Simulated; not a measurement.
# NbN: zone-centre modes as displacements

NbN in the hexagonal space group P6₃/mmc. The arrows show how the atoms move in three of the vibrations at the zone centre; half a period later all arrows turn round. Modes computed with LDA by linear response, at the computed lattice constants.

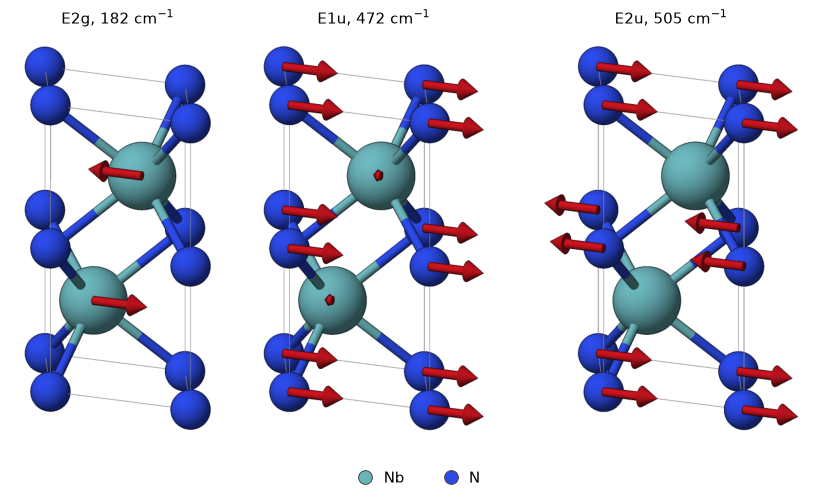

The E2g mode at 182 cm⁻¹ is twofold, so the motion can also point elsewhere; in it only Nb atoms move. The E1u mode at 472 cm⁻¹ is twofold, so the motion can also point elsewhere; in it N has 87 % of the kinetic energy. The E2u mode at 505 cm⁻¹ is twofold, so the motion can also point elsewhere; in it only N atoms move.

Cost of the run (DFPT phonons, LDA, NbN, 4 atoms, k-mesh 21×21×10, cutoff 420 eV): 2.2 min of wall time on 8 threads of Arm Neoverse N1, shared host.
